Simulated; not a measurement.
# C₈H₄Ge: single points with varied inputs

Aim: run C₈H₄Ge under a spread of inputs, and see what each costs and gives.

Program: an electronic-structure code, Gaussian basis. Level of theory: the settings change from run to run. These are calculated values, not measurements.

**1. The relaxed structure**

The structure was relaxed beforehand with PBE0-D4 in a triple-zeta def2 set.

SMILES `C#[C][Ge]([C]#C)([C]#C)[C]#C`, 13 atoms, charge 0, spin multiplicity 1.

Atoms are counted from 1 here; the program's logs count them from 0.

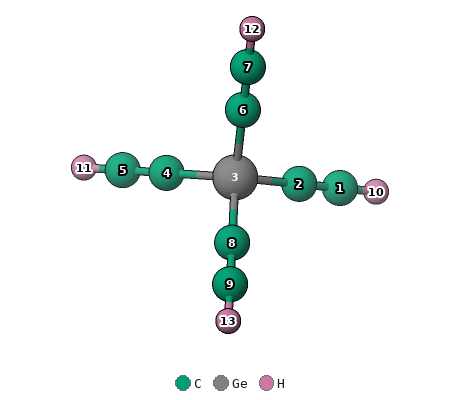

The geometry (carbon teal, germanium grey, hydrogen pink); atoms are numbered from 1 in the order of the file.

**2. r2SCANh/def2-mTZVPP**

Options: coordinates scaled by 1.25, a point charge of 0.50 e beside it, relativity set to none.

Input file in.yaml:

```yaml
crystal:
  periodic: [false, false, false]
  atoms:
    - {symbol: C, position_ang: [3.693581, 0.240454, -1.134531]}
    - {symbol: C, position_ang: [2.258443, 0.144485, -0.693952]}
    - {symbol: Ge, position_ang: [0.004014, -0.003643, 0.000025]}
    - {symbol: C, position_ang: [-1.254939, -1.140243, -1.645938]}
    - {symbol: C, position_ang: [-2.059796, -1.863937, -2.690644]}
    - {symbol: C, position_ang: [-0.872330, 2.170794, 0.299799]}
    - {symbol: C, position_ang: [-1.431043, 3.554247, 0.491728]}
    - {symbol: C, position_ang: [-0.116256, -1.189429, 2.040972]}
    - {symbol: C, position_ang: [-0.196106, -1.943832, 3.339986]}
    - {symbol: H, position_ang: [4.964775, 0.325294, -1.524825]}
    - {symbol: H, position_ang: [-2.772380, -2.504939, -3.616279]}
    - {symbol: H, position_ang: [-1.925899, 4.779684, 0.661663]}
    - {symbol: H, position_ang: [-0.266563, -2.612061, 4.490622]}
basis:
  gaussian: {orbitals: def2-mTZVPP, point_charges: [{charge: 0.50, position_ang: [8.409, -0.895, -0.781]}]}
hamiltonian: {xc: {name: r2SCANh}, pseudopotentials: {relativity: none}}
output: {forces: true}
```

Launch:

```
dft run in.yaml --threads 2 --pin off --events-out ev --progress --plain --max-ram 22528MiB --backend cpu
```

The log of the run, shortened:

```text
Functional definition: r2SCANh
  name "r2SCANh"
  cite "Bursch, Neugebauer, Ehlert & Grimme, J. Chem. Phys. 156, 134105 (2022) doi:10.1063/5.0086040"
  cite "Furness, Kaplan, Ning, Perdew & Sun, J. Phys. Chem. Lett. 11, 8208 (2020) doi:10.1021/acs.jpclett.0c02405"
  cite "Furness, Kaplan, Ning, Perdew & Sun, J. Phys. Chem. Lett. 11, 9248 (2020) doi:10.1021/acs.jpclett.0c03077"
  parent r2scan
[...]
1942 factors; integrals over basis functions are off by at most 7.2e-4 eV
[...]
mean field -64848.32320677 eV, -2383.1319220765 hartree, gradient 3.6e-5 eV, S^2 0.000000; 4 other end points of the search recorded, 0 dependent functions left out
[...]
reference -64848.32322157 eV, -2383.1319226206 hartree; 42, 42 occupied and 166, 166 virtual orbitals, 1942 factors
Total energy: -64848.32322157 eV, -2383.1319226206 hartree
Atom 0 at     3.693581     0.240454    -1.134531 Å, force    -7.905846    -0.554141     2.463254 eV/Å
Atom 1 at     2.258443     0.144485    -0.693952 Å, force     9.386745     0.614900    -2.863440 eV/Å
Atom 2 at     0.004014    -0.003643     0.000025 Å, force    -0.332930     0.007493     0.068321 eV/Å
Atom 3 at    -1.254939    -1.140243    -1.645938 Å, force    -5.137445    -4.628520    -6.676224 eV/Å
Atom 4 at    -2.059796    -1.863937    -2.690644 Å, force     4.540816     4.046494     5.838691 eV/Å
Atom 5 at    -0.872330     2.170794     0.299799 Å, force    -3.563477     8.840342     1.228122 eV/Å
Atom 6 at    -1.431043     3.554247     0.491728 Å, force     3.168654    -7.738792    -1.080941 eV/Å
Atom 7 at    -0.116256    -1.189429     2.040972 Å, force    -0.496164    -4.829485     8.311291 eV/Å
Atom 8 at    -0.196106    -1.943832     3.339986 Å, force     0.487995     4.217226    -7.271778 eV/Å
Atom 9 at     4.964775     0.325294    -1.524825 Å, force    -4.953607    -0.269872     1.443278 eV/Å
Atom 10 at    -2.772380    -2.504939    -3.616279 Å, force     2.680165     2.429628     3.508489 eV/Å
Atom 11 at    -1.925899     4.779684     0.661663 Å, force     1.853591    -4.641836    -0.640804 eV/Å
Atom 12 at    -0.266563    -2.612061     4.490622 Å, force     0.243123     2.531436    -4.352772 eV/Å
Dipole moment:    -0.313672     0.005943     0.063460 e Å
```

It took 18 s on 2 threads of AMD EPYC 7R13, shared host; peak memory 0.7 GiB.

Largest force 9.833 eV/Å, dipole 1.54 D.

**3. BLYP/def2-TZVPP**

Set apart from the defaults: charge +1, multiplicity 2, restricted open-shell orbitals.

Input file in.yaml:

```yaml
crystal:
  periodic: [false, false, false]
  atoms:
    - {symbol: C, position_ang: [2.954864, 0.192364, -0.907625]}
    - {symbol: C, position_ang: [1.806755, 0.115588, -0.555161]}
    - {symbol: Ge, position_ang: [0.003211, -0.002914, 0.000020]}
    - {symbol: C, position_ang: [-1.003951, -0.912194, -1.316750]}
    - {symbol: C, position_ang: [-1.647837, -1.491149, -2.152515]}
    - {symbol: C, position_ang: [-0.697864, 1.736635, 0.239839]}
    - {symbol: C, position_ang: [-1.144835, 2.843397, 0.393382]}
    - {symbol: C, position_ang: [-0.093005, -0.951543, 1.632778]}
    - {symbol: C, position_ang: [-0.156885, -1.555065, 2.671989]}
    - {symbol: H, position_ang: [3.971820, 0.260235, -1.219860]}
    - {symbol: H, position_ang: [-2.217904, -2.003951, -2.893023]}
    - {symbol: H, position_ang: [-1.540719, 3.823747, 0.529330]}
    - {symbol: H, position_ang: [-0.213250, -2.089649, 3.592497]}
basis:
  gaussian: {orbitals: def2-TZVPP}
total_charge: 1
magnetization: {spin_polarized: false, initial_magnetization: 1}
hamiltonian: {xc: {name: BLYP}}
output: {forces: true}
```

Launch:

```
dft run in.yaml --threads 2 --pin off --events-out ev --progress --plain --max-ram 22528MiB --backend cuda --devices 0, --max-vram 18GiB
```

The log of the run, shortened:

```text
Functional definition: BLYP
  name "BLYP"
  cite "Becke, Phys. Rev. A 38, 3098 (1988) doi:10.1103/PhysRevA.38.3098"
  cite "Lee, Yang & Parr, Phys. Rev. B 37, 785 (1988) doi:10.1103/PhysRevB.37.785"
[...]
2034 factors; their error is unknown
[...]
mean field -64864.55633288 eV, -2383.7284784581 hartree, gradient 2.9e-6 eV, S^2 0.750000; 22 other end points of the search recorded, 0 dependent functions left out
[...]
reference -64864.55680528 eV, -2383.7284958184 hartree; 42, 41 occupied and 310, 311 virtual orbitals, 2034 factors
Total energy: -64864.55680528 eV, -2383.7284958184 hartree
Atom 0 at     2.954864     0.192364    -0.907625 Å, force     1.674421     0.115817    -0.505639 eV/Å
Atom 1 at     1.806755     0.115588    -0.555161 Å, force    -1.479603    -0.075256     0.498667 eV/Å
Atom 2 at     0.003211    -0.002914     0.000020 Å, force     0.002868    -0.000367    -0.001753 eV/Å
Atom 3 at    -1.003951    -0.912194    -1.316750 Å, force     0.794633     0.756614     1.113709 eV/Å
Atom 4 at    -1.647837    -1.491149    -2.152515 Å, force    -0.944625    -0.842326    -1.213256 eV/Å
Atom 5 at    -0.697864     1.736635     0.239839 Å, force     0.588747    -1.427237    -0.245237 eV/Å
Atom 6 at    -1.144835     2.843397     0.393382 Å, force    -0.648959     1.614363     0.214280 eV/Å
Atom 7 at    -0.093005    -0.951543     1.632778 Å, force     0.100878     0.745104    -1.370648 eV/Å
Atom 8 at    -0.156885    -1.555065     2.671989 Å, force    -0.087794    -0.886707     1.509799 eV/Å
Atom 9 at     3.971820     0.260235    -1.219860 Å, force     0.240430     0.015486    -0.074839 eV/Å
Atom 10 at    -2.217904    -2.003951    -2.893023 Å, force    -0.133816    -0.121470    -0.176120 eV/Å
Atom 11 at    -1.540719     3.823747     0.529330 Å, force    -0.093776     0.231993     0.032794 eV/Å
Atom 12 at    -0.213250    -2.089649     3.592497 Å, force    -0.013404    -0.126015     0.218244 eV/Å
Dipole moment:    -0.001880     0.000280     0.001253 e Å
```

It took 80 s on 1 × H100 (card shared with other runs) with 2 threads of AMD EPYC 7R13, shared host; peak host memory 1 GiB.

Largest force 1.753 eV/Å.

**4. B3LYP/def2-mTZVP**

Set apart from the defaults: atoms shaken by 0.08 Å, the search for lower states set to full.

Input file in.yaml:

```yaml
crystal:
  periodic: [false, false, false]
  atoms:
    - {symbol: C, position_ang: [2.994825, 0.136666, -0.939796]}
    - {symbol: C, position_ang: [1.812728, 0.113912, -0.630974]}
    - {symbol: Ge, position_ang: [-0.038665, 0.161812, -0.212331]}
    - {symbol: C, position_ang: [-0.879647, -0.995395, -1.345648]}
    - {symbol: C, position_ang: [-1.699287, -1.493203, -2.090614]}
    - {symbol: C, position_ang: [-0.633180, 1.702052, 0.177200]}
    - {symbol: C, position_ang: [-1.293640, 2.848158, 0.328786]}
    - {symbol: C, position_ang: [-0.098712, -1.070670, 1.747130]}
    - {symbol: C, position_ang: [-0.195113, -1.641715, 2.616399]}
    - {symbol: H, position_ang: [4.107497, 0.150626, -1.396823]}
    - {symbol: H, position_ang: [-2.199630, -2.091790, -2.891401]}
    - {symbol: H, position_ang: [-1.733541, 3.707386, 0.426992]}
    - {symbol: H, position_ang: [-0.141352, -2.160571, 3.637382]}
basis:
  gaussian: {orbitals: def2-mTZVP}
hamiltonian: {xc: {name: B3LYP}}
scf: {lower_state_search: full}
```

Launch:

```
dft run in.yaml --threads 2 --pin off --events-out ev --progress --plain --max-ram 22528MiB --backend cpu
```

The log of the run, shortened:

```text
Functional definition: B3LYP
  name "B3LYP"
  cite "Stephens, Devlin, Chabalowski & Frisch, J. Phys. Chem. 98, 11623 (1994) doi:10.1021/j100096a001"
  cite "Becke, Phys. Rev. A 38, 3098 (1988) doi:10.1103/PhysRevA.38.3098"
  cite "Lee, Yang & Parr, Phys. Rev. B 37, 785 (1988) doi:10.1103/PhysRevB.37.785"
  cite "Vosko, Wilk & Nusair, Can. J. Phys. 58, 1200 (1980) doi:10.1139/p80-159"
[...]
2032 factors; their error is unknown
[...]
mean field -64870.52609255 eV, -2383.9478630794 hartree, gradient 7.3e-5 eV, S^2 0.000000; 0 other end points of the search recorded, 0 dependent functions left out
reference -64870.52645830 eV, -2383.9478765204 hartree; 42, 42 occupied and 158, 158 virtual orbitals, 2032 factors
Total energy: -64870.52645830 eV, -2383.9478765204 hartree
```

Run time: 6 s. Hardware: 2 threads of AMD EPYC 7R13, shared host; peak memory 0.66 GiB.

**5. PBE-QIDH/def2-mTZVPP**

Input file in.yaml:

```yaml
crystal:
  periodic: [false, false, false]
  atoms:
    - {symbol: C, position_ang: [2.954864, 0.192364, -0.907625]}
    - {symbol: C, position_ang: [1.806755, 0.115588, -0.555161]}
    - {symbol: Ge, position_ang: [0.003211, -0.002914, 0.000020]}
    - {symbol: C, position_ang: [-1.003951, -0.912194, -1.316750]}
    - {symbol: C, position_ang: [-1.647837, -1.491149, -2.152515]}
    - {symbol: C, position_ang: [-0.697864, 1.736635, 0.239839]}
    - {symbol: C, position_ang: [-1.144835, 2.843397, 0.393382]}
    - {symbol: C, position_ang: [-0.093005, -0.951543, 1.632778]}
    - {symbol: C, position_ang: [-0.156885, -1.555065, 2.671989]}
    - {symbol: H, position_ang: [3.971820, 0.260235, -1.219860]}
    - {symbol: H, position_ang: [-2.217904, -2.003951, -2.893023]}
    - {symbol: H, position_ang: [-1.540719, 3.823747, 0.529330]}
    - {symbol: H, position_ang: [-0.213250, -2.089649, 3.592497]}
basis:
  gaussian: {orbitals: def2-mTZVPP}
hamiltonian: {xc: {name: PBE-QIDH}}
```

Same command.

The log of the run, shortened:

```text
Functional definition: PBE-QIDH
  name "PBE-QIDH"
  cite "Brémond, Sancho-García, Pérez-Jiménez & Adamo, J. Chem. Phys. 141, 031101 (2014) doi:10.1063/1.4890314"
  cite "Perdew, Burke & Ernzerhof, Phys. Rev. Lett. 77, 3865 (1996) doi:10.1103/PhysRevLett.77.3865"
[...]
1934 factors; integrals over basis functions are off by at most 7.7e-4 eV
[...]
mean field -64831.62772837 eV, -2382.5183745622 hartree, gradient 6.5e-6 eV, S^2 0.000000; 0 other end points of the search recorded, 0 dependent functions left out
17 core orbitals not correlated: weight in the atoms' cores, before any rotation towards them, 1.000 or more for the frozen orbitals, at most 0.000 for the correlated occupied ones
reference -64831.62774334 eV, -2382.5183751121 hartree; 25, 25 occupied and 166, 166 virtual orbitals, 1934 factors
second order -38.90652189 eV of doubles, -0.00000000 eV of singles
Total energy: -64844.59658397 eV, -2382.9949712147 hartree
```

It took 10 s on 2 threads of AMD EPYC 7R13, shared host; peak memory 0.72 GiB.

[end of part 1 of 2]
